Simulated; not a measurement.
# Electronic density of states of Cu₂GeTe₃

Cu₂GeTe₃ in the orthorhombic space group Imm2, with a = 4.297 Å, b = 12.645 Å and c = 5.917 Å. Calculated with the LDA functional (a plane-wave cutoff of 420 eV and 10 × 10 × 10 k-points); the density of states was taken on 14 × 14 × 14 k-points. Zero is the Fermi level. Much of the empty weight without a curve is what the projection leaves unassigned; the run counts them as Cu 4p, though other empty shells have a part in them.

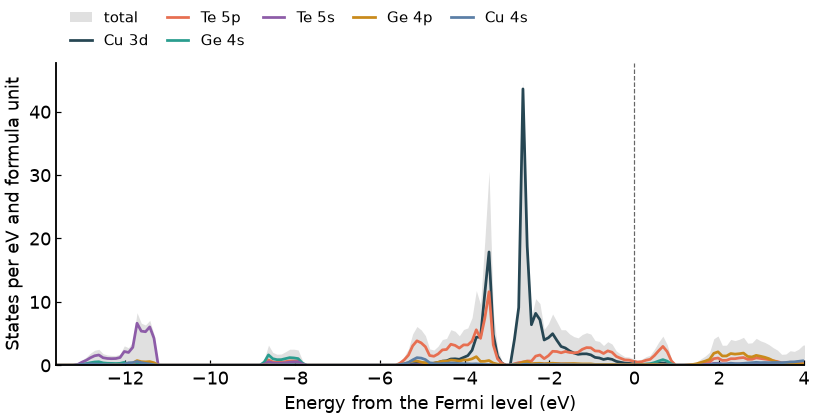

At the Fermi level lie 0.95 states per eV and formula unit, mostly Te 5p (61 %) with Cu 3d (21 %). The Fermi level lies at a dip of the curve, which within 1.5 eV rises to 5.1 below and 4.6 above. The highest peak of filled states in the plot, at about −2.6 eV, is nearly all Cu 3d (94 %). Between −5.5 and 0 eV lie 9.7 filled Cu 3d states per atom, on average at −2.6 eV.

Counted by oxidation states this would be a semiconductor: LDA makes gaps too small and may have closed this one. Spin–orbit coupling is left out; with Te it would split and shift some states. The run says nothing on whether this crystal structure is the stable one.

The run (SCF, states at listed k-points, bands and DOS, LDA, Cu2GeTe3, 6 atoms, k-mesh 10×10×10, cutoff 420 eV, dense mesh 14×14×14) took 10 min on 2 threads of Arm Neoverse N1, shared host.
